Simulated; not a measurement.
# CaO: n-type power factor against doping

Lime (CaO) in the cubic space group Fm3̄m, a = 4.813 Å, at 300 K. Bands from Quantum ESPRESSO (PBE and spin–orbit coupling, 18 × 18 × 18 k-points) were interpolated to a fine mesh. Transport follows from them with one relaxation time τ for all states and with bands that stay as they are when carriers are added.

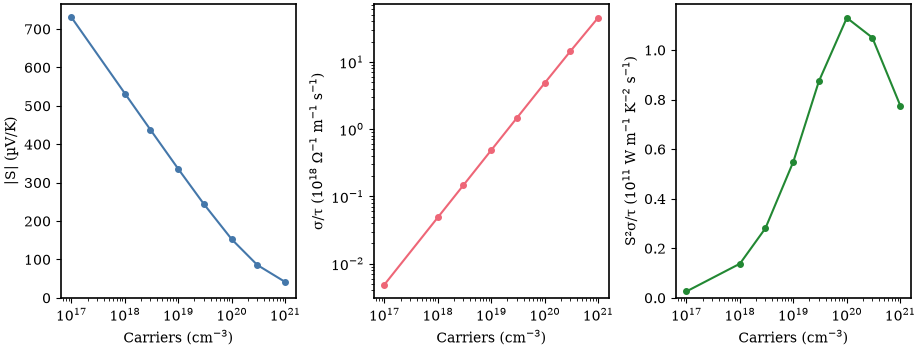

More electrons conduct better but lower |S|; S²σ weighs the two. Of the dopings shown, 10²⁰ cm⁻³ gives the largest S²σ/τ, 1.13 × 10¹¹ W m⁻¹ K⁻² s⁻¹, with |S| = 152 µV/K. To turn this into a power factor one needs τ, which these bands don't give: with τ = 10 fs it would be 11 µW cm⁻¹ K⁻². Whether the crystal can be doped that far is another question.

Values given without a source come from calculations.

Wall times in the study that this comes from, which may hold more runs than are used here (CaO, 2 atoms, cutoff 84 Ry), on shared hosts:

| program | run | level | k-mesh | dense mesh | hardware | runs | wall time |
| --- | --- | --- | --- | --- | --- | --- | --- |
| Quantum ESPRESSO's pw.x | SCF | PBE | 6×6×6 | – | 4 MPI ranks of Arm Neoverse V1 | 7 | 3.1 to 5.9 s each |
| Quantum ESPRESSO's pw.x | SCF | PBE | 8×8×8 | – | 4 MPI ranks of Arm Neoverse V1 | 1 | 6.5 s |
| Quantum ESPRESSO's pw.x | states at fixed density | PBE | 24×24×24 | 24×24×24 | 4 MPI ranks of Arm Neoverse V1 | 1 | 45 s |
| Quantum ESPRESSO's pw.x | bands at fixed density | PBE | – | – | 4 MPI ranks of Arm Neoverse V1 | 7 | 1.2 to 19 s each |
| Quantum ESPRESSO's ph.x | phonons by linear response | PBE | 8×8×8 | – | 4 MPI ranks of Arm Neoverse V1 | 1 | 82 s |
| Quantum ESPRESSO's dynmat.x | zone-centre modes, IR and Raman | PBE | 8×8×8 | – | 1 thread of Arm Neoverse V1 | 2 | 0.46 s each |
| Quantum ESPRESSO's pw.x | SCF | PBE, spin-orbit | 8×8×8 | – | 4 MPI ranks of Arm Neoverse V1 | 1 | 24 s |
| Quantum ESPRESSO's pw.x | states at fixed density | PBE, spin-orbit | 18×18×18 | 18×18×18 | 4 MPI ranks of Arm Neoverse V1 | 1 | 97 s |
| Quantum ESPRESSO's pw.x | bands at fixed density | PBE, spin-orbit | – | – | 4 MPI ranks of Arm Neoverse V1 | 1 | 85 s |

Each time is that of one step. Some steps read the files of earlier runs, which need not all be listed here.

[This study's Quantum ESPRESSO runs used version 7.5.]
